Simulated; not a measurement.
## GaS (P6_3/mmc): G0W0 under other settings

Aim: change settings of a G0W0 run on GaS (P6_3/mmc) and see what moves.

Method: G0W0 on PBE, plane waves, norm-conserving pseudopotentials.

## 1. Starting point

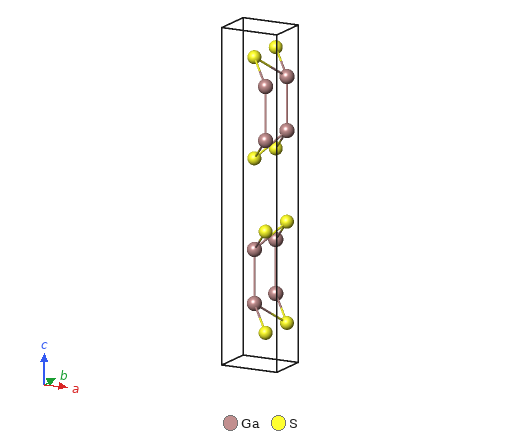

The cell as given, slightly off an axis (gallium pink, sulfur yellow). 1×2×1 cells are drawn.

The cell and positions come from the Crystallography Open Database and are kept as given unless a step says otherwise.

## 2. The base run: 6×6×2 mesh, 391 empty bands, screening to 100 eV, norm-conserving files

Now the one-shot GW correction: screening in the RPA, then the self-energy of the levels asked for. This step takes norm-conserving files.

File input.yaml:

```yaml
crystal:
  lattice:
    - [3.585, 0.0, 0.0]
    - [-1.7925, 3.1047010726, 0.0]
    - [0.0, 0.0, 15.5]
  atoms:
    - { symbol: Ga, position: [0.3333333333, 0.6666666667, 0.17] }
    - { symbol: Ga, position: [0.6666666667, 0.3333333333, 0.67] }
    - { symbol: Ga, position: [0.3333333333, 0.6666666667, 0.33] }
    - { symbol: Ga, position: [0.6666666667, 0.3333333333, 0.83] }
    - { symbol: S, position: [0.3333333333, 0.6666666667, 0.6] }
    - { symbol: S, position: [0.6666666667, 0.3333333333, 0.1] }
    - { symbol: S, position: [0.3333333333, 0.6666666667, 0.9] }
    - { symbol: S, position: [0.6666666667, 0.3333333333, 0.4] }
kpoints:
  mp_grid: { grid: [6, 6, 2] }
hamiltonian:
  xc: pbe
  pseudopotentials: { kind: nc }
scf:
  occupations: { method: fixed }
gw:
  n_empty_bands: 391
  ecut_chi: 100
  qp_bands: [v2, c2]
  qp_kpoints: band_edges
  screening: { model: contour_deformation }
```

On the command line:

```sh
> dft run input.yaml --threads 2 --pin off --max-ram 73728MiB --backend cuda --events-out ev --progress --plain --runs-dir out --devices 1 --max-vram 13GiB
```

Numbers of over 12 decimals in the logs are rounded to 6 here.

Log:

```text
GPUs: using 1 of 1 available (devices: 1).
Engine: dft, x86_64-unknown-linux-gnu
Pseudopotentials: kind: nc
Pseudopotential: Ga, nc, valence charge 13, recommended cutoff 1088.45545 eV (normal), Ga.nc.paw
Pseudopotential: S, nc, valence charge 6, recommended cutoff 770 eV (normal), S.nc.paw (PseudoDojo's, or run here from an input of PseudoDojo's: the run reads no file of this project's for it)
Functional definition: PBE
  parameter kappa = 0.804
  parameter beta = 0.066725
  exchange = pbe_x(kappa = kappa, mu = beta*pi^2/3)
  correlation = pbe_c(beta = beta)
device memory: the entry about to start is reckoned to put 3.7 GiB on a device that reports 47.0 GiB free (of which the cap on the GPU budget leaves the run 13.0 GiB)
GPU FFT provider: cuFFT
GPU libraries: cuBLAS 13.8.2, cuFFT 12.4.0, cuSOLVER 12.3.4
Crystal: 8 atoms, lattice volume = 172.520 Å³
Basis set: ecut = 1088.45545 eV, 14087 PW (Γ)
Bands: 46, of which v1, the nominal top of the filled ones, is band 38 counted from 1 (37 counted from 0)
Symmetry: 24 space group operations
Space group: P63/mmc (ITA 194), of the structure as read, at distance tolerance 5.6e-5 Å
k-points: 14 of 72
Non-local potential: Ga, projectors of the file, l = 0: 2, l = 1: 2, l = 2: 2
Non-local potential: S, projectors of the file, l = 0: 2, l = 1: 2, l = 2: 2
Initial density: superposition of atomic densities (chi_scale 0.1, normalization cell, long waves kept (reshape's long-wave potential 0.61 eV rms))
Initial wavefunctions: pseudopotential atomic-orbital guess
GPU buffer pool allocated for 288000 grid points (all kernels)
GPU transforms: local potential and band sums: pruned to the plane-wave sphere, on 40×40×180
Functional: x = pbe(κ = 0.804, μ = 0.219515), c = pbe(β = 0.066725)
SCF iter   1: F=—  HF=-9528.697606 eV  |F-HF|=—  |Δ(HF+E_count)|=         —  Δρ=4.19e-2  dr2=1.10e1  ethr=3.10e-3  ⟨swp⟩=5.5  Hψ=2466  notcnv=0  defer=69
preconditioner: auto → Resta (q_TF=auto, 2.380 Å⁻¹)  ε∞=3.9  [insulator: Δε(μ)=1.217 eV  Ē_g=14.599 eV  n_scr=52 (ndim 8)  ℏωp=24.6 eV  f_vac=0.014  ε∞_Penn≈3.9]
SCF iter   2: F=—  HF=-9526.679072 eV  |F-HF|=—  |Δ(HF+E_count)|=    2.02e0  Δρ=1.90e-2  dr2=8.30e-1  ethr=3.10e-3  ⟨swp⟩=3.7  Hψ=1426  notcnv=0  defer=73
SCF iter   3: F=—  HF=-9526.525388 eV  |F-HF|=—  |Δ(HF+E_count)|=   1.54e-1  Δρ=8.52e-3  dr2=1.50e-1  ethr=1.09e-3  ⟨swp⟩=2.6  Hψ=811  notcnv=0  defer=83
SCF iter   4: F=—  HF=-9526.512808 eV  |F-HF|=—  |Δ(HF+E_count)|=   1.26e-2  Δρ=1.33e-3  dr2=4.35e-3  ethr=1.97e-4  ⟨swp⟩=2.9  Hψ=792  notcnv=0  defer=84
SCF iter   5: F=—  HF=-9526.516629 eV  |F-HF|=—  |Δ(HF+E_count)|=   3.82e-3  Δρ=4.65e-4  dr2=4.07e-4  ethr=5.72e-6  ⟨swp⟩=2.1  Hψ=848  notcnv=0  defer=84
[...]
E_band       = -277.774890
  E_kinetic    = 7252.406944
  E_local      = -9364.328354  (includes V_loc(G=0)·N_el)
  E_nonlocal   = -3127.475535
  E_hartree    = 3380.902393
  E_xc         = -2622.250060
  E_vxc        = -1800.185749  (∫ρ·V_xc dr)
  E_ewald      = -5045.772784
  E_smearing   = -0.000000  (= −TS)
  E_closure    = 0.000000  (closes the sum)
  Σ components = -9526.517397   (vs F -9526.517397, Δ=0.00e0)
--- Band table (eV; the first three rows and the last of 14) ---
  k-point 0: bands = [... 34 lower, 5.4128, 5.4428, 5.4428, 6.8606, 8.5106, 9.2110, 9.7086, 9.9157, ... 4 higher]
  k-point 1: bands = [... 34 lower, 5.4128, 5.4128, 6.1356, 6.1356, 8.9513, 8.9513, 9.7941, 9.7941, ... 4 higher]
  k-point 2: bands = [... 34 lower, 4.9692, 5.1049, 5.7864, 6.6457, 9.5966, 9.8695, 9.9630, 10.2407, ... 4 higher]
  k-point 13: bands = [... 34 lower, 4.3169, 4.3169, 5.0272, 5.0272, 8.8630, 8.8630, 9.9276, 9.9276, ... 4 higher]
--- G₀W₀: contour deformation, 6 samples at zero and on the imaginary axis and 1 off it, 72 q-points, 391 empty bands' worth ---
  eigenvalues of the whole cell's RPA ε∞ on this k-mesh (on a slab, of 1 + 4πα/V) = 5.3156, 6.8200, 6.8200; static W/v taken at q = 0 is 0.150555
  bands read: the sum over 429 bands ends inside a degenerate multiplet in 7 slots, whose members it reads at an even weight; the widest, k=1: bands 429 to 432 (counted from 1) at 1/4 each
  gw.qp_kpoints: band_edges: 11 of 14 stored k-points solved, in 1 pass; an edge of the gap read off the rows below is read off those points alone
    valence top: of the k-points left out ik 9 came nearest to being solved in a further pass, in band 38 (counted from 1, as in the quasiparticle table): it holds the edge there only if its correction is more favourable than any solved in that band by at least 0.823 eV; those differ by 0.148 eV
    conduction bottom: of the k-points left out ik 10 came nearest to being solved in a further pass, in band 39 (counted from 1, as in the quasiparticle table): it holds the edge there only if its correction is more favourable than any solved in that band by at least 0.680 eV; those differ by 0.486 eV
    ik  band        ε_KS         Σx   Σc(E_QP)       V_xc       Z   E_QP_lin       E_QP  E_QP is
     0    37      5.4428   -19.2647     2.0837   -16.6141  0.7584     4.8715     4.8759  root
     0    38      6.8606   -17.5345     1.4637   -15.5161  0.7656     6.3026     6.3058  root
     0    39      8.5106   -10.4807    -3.7768   -14.8076  0.7899     9.0635     9.0606  root
     0    40      9.2110   -10.5805    -3.9593   -15.1387  0.7806     9.8142     9.8099  root
     1    37      6.1356   -16.7362     1.5145   -14.6320  0.7641     5.5413     5.5459  root
     1    38      6.1356   -16.7362     1.5145   -14.6320  0.7641     5.5413     5.5459  root
     1    39      8.9513   -10.8537    -3.7803   -15.1937  0.7832     9.5143     9.5110  root
     1    40      8.9513   -10.8537    -3.7803   -15.1937  0.7832     9.5143     9.5110  root
[...]
13    37      5.0272   -16.6231     1.8642   -14.0779  0.7604     4.3390     4.3463  root
    13    38      5.0272   -16.6231     1.8642   -14.0779  0.7604     4.3390     4.3463  root
    13    39      8.8630    -7.2086    -3.5313   -10.9118  0.7925     9.0353     9.0349  root
    13    40      8.8630    -7.2086    -3.5313   -10.9118  0.7925     9.0353     9.0349  root
[key lines of the parts left out:]
SCF converged after 9 iterations
Free energy (F): -9526.517397 eV
Fermi energy:    6.860554 eV
```

Wall time 99 s (1 × NVIDIA H100 80GB HBM3 (shared by 6 runs) with 2 threads of AMD EPYC 7R13 (Zen 3), shared host); peak memory 3.2 GiB.

This step gave:

- bands summed: 429
- RPA ε∞ on this mesh (eigenvalues): 5.316, 6.820, 6.820
- plane waves in the screening matrix: 367
- q-points in the mesh: 72
- G0W0 gap on the mesh: 2.345 eV
- k of the valence top: 0, 0, 0
- k of the conduction bottom: 0, -0.5, 0
- starting gap on the mesh: 1.582 eV
- Z at the valence top: 0.7656
- Z at the conduction bottom: 0.7945
- least direct G0W0 gap on the computed points: 2.755 eV

The gap on the mesh goes from 1.58 eV to 2.34 eV, a correction of +0.76 eV. Between the two edge states, bare exchange in place of the xc potential would open the gap by 5.72 eV, and correlation takes back 4.96 eV.

## 3. Variant: norm-conserving files, smooth pair densities

input.yaml: that of step 2 with these lines changed.

```diff
@@ -22,4 +22,4 @@
 gw:
-  n_empty_bands: 391
-  ecut_chi: 100
+  n_empty_bands: 280
+  ecut_chi: 80
   qp_bands: [v2, c2]
@@ -27 +27,2 @@
   screening: { model: contour_deformation }
+  pair_densities: pseudo
```

Log:

```text
GPUs: using 1 of 1 available (devices: 1).
[...]
GPU FFT provider: cuFFT
GPU libraries: cuBLAS 13.8.2, cuFFT 12.4.0, cuSOLVER 12.3.4
Crystal: 8 atoms, lattice volume = 172.520 Å³
Basis set: ecut = 1088.45545 eV, 14087 PW (Γ)
Bands: 46, of which v1, the nominal top of the filled ones, is band 38 counted from 1 (37 counted from 0)
Symmetry: 24 space group operations
[...]
k-points: 14 of 72
[...]
GPU buffer pool allocated for 288000 grid points (all kernels)
[...]
SCF iter   1: F=—  HF=-9528.697606 eV  |F-HF|=—  |Δ(HF+E_count)|=         —  Δρ=4.19e-2  dr2=1.10e1  ethr=3.10e-3  ⟨swp⟩=5.5  Hψ=2466  notcnv=0  defer=69
[...]
SCF iter   9: F=-9526.517397 eV  HF=-9526.517397 eV  |F-HF|=4.59e-9  |Δ(HF+E_count)|=   2.33e-7  Δρ=1.91e-6  dr2=6.29e-9  ethr=1.32e-10  ⟨swp⟩=13.3  Hψ=2849  notcnv=0
SCF 1 converged in 9 iterations: F = -9526.517397 eV  dr2 = 6.29e-9
[...]
NSCF: frozen V_eff on 14 k-points
[...]
G₀W₀ screening: q 1/14
[... further progress lines ...]
SCF converged after 9 iterations
Free energy (F): -9526.517397 eV
[...]
Internal energy: -9526.517397 eV  (E = F + TS)
E sigma→0 (E₀):  -9526.517397 eV
Fermi energy:    6.860554 eV
[...]
--- Band table (eV; the first three rows and the last of 14) ---
  k-point 0: bands = [... 34 lower, 5.4128, 5.4428, 5.4428, 6.8606, 8.5106, 9.2110, 9.7086, 9.9157, ... 4 higher]
  k-point 1: bands = [... 34 lower, 5.4128, 5.4128, 6.1356, 6.1356, 8.9513, 8.9513, 9.7941, 9.7941, ... 4 higher]
  k-point 2: bands = [... 34 lower, 4.9692, 5.1049, 5.7864, 6.6457, 9.5966, 9.8695, 9.9630, 10.2407, ... 4 higher]
  k-point 13: bands = [... 34 lower, 4.3169, 4.3169, 5.0272, 5.0272, 8.8630, 8.8630, 9.9276, 9.9276, ... 4 higher]
[...]
0    37      5.4428   -16.6169     2.1616   -13.9571  0.7596     4.9412     4.9446  root
     0    38      6.8606   -15.3078     1.5951   -13.1257  0.7667     6.2699     6.2735  root
     0    39      8.5106    -8.2847    -3.7147   -12.2560  0.7899     8.7677     8.7671  root
     0    40      9.2110    -8.4435    -3.8764   -12.6651  0.7809     9.5575     9.5562  root
     1    37      6.1356   -14.6989     1.6270   -12.4446  0.7651     5.5030     5.5083  root
     1    38      6.1356   -14.6989     1.6270   -12.4446  0.7651     5.5030     5.5083  root
     1    39      8.9513    -8.6400    -3.7019   -12.6345  0.7833     9.2447     9.2438  root
     1    40      8.9513    -8.6400    -3.7019   -12.6345  0.7833     9.2447     9.2438  root
[...]
13    37      5.0272   -15.2462     2.1264   -12.2627  0.7610     4.1582     4.1701  root
    13    38      5.0272   -15.2462     2.1264   -12.2627  0.7610     4.1582     4.1701  root
    13    39      8.8630    -5.8893    -3.4775    -9.6162  0.7939     9.1130     9.1123  root
    13    40      8.8630    -5.8893    -3.4775    -9.6162  0.7939     9.1130     9.1123  root
```

The job ended after 50 s (1 × NVIDIA H100 80GB HBM3 (shared by 6 runs) with 2 threads; peak memory 2.4 GiB; 74 s of CPU time).

The G0W0 gap on the mesh is 2.451 eV.

Against the base:

| setting | base | variant |
| --- | --- | --- |
| empty bands | 391 | 280 |
| screening cutoff (eV) | 100 | 80 |
| pair densities | - | pseudo |

| quantity | variant | base |
| --- | --- | --- |
| starting gap on the mesh | 1.582 | 1.582 |
| G0W0 gap on the mesh | 2.451 | 2.345 |
| least direct G0W0 gap on the computed points | 2.494 | 2.755 |
| Z at the valence top | 0.767 | 0.766 |
| Z at the conduction bottom | 0.796 | 0.795 |

## 4. Summary of results

| Quantity | Value |
| --- | --- |
| base | 2.34 eV, 99 s |
| norm-conserving files, smooth pair densities | 2.45 eV, 50 s |

What this shows: Norm-conserving files, smooth pair densities: the gap moves by +0.11 eV. The variant differs from the base in empty bands, screening cutoff and pair densities together, so the change can't be laid to one of them. All runs here use a coarse mesh and modest cutoffs; they test settings and are not final values. The many-body steps are scalar-relativistic: spin-orbit coupling is not in them.

[Paths, hosts, dates, memory and timing lines, banners, echoed tables and standing remarks are left out of the program output.]

[Logs are printed without paths, hosts, clocks, repeated set-up lines and the standing remarks that a program may print on its own settings, such as how far it seeks lower states.]

[Runs of the session that timed out or met a known fault of the program may be left out.]

[Cells called generated may have been cut or substituted from an entry of the Crystallography Open Database or the Materials Project.]

[Hosts, paths, dates, database ids (printed as entryN), source tags and the programs' standing remarks are cut or masked in the printed files.]
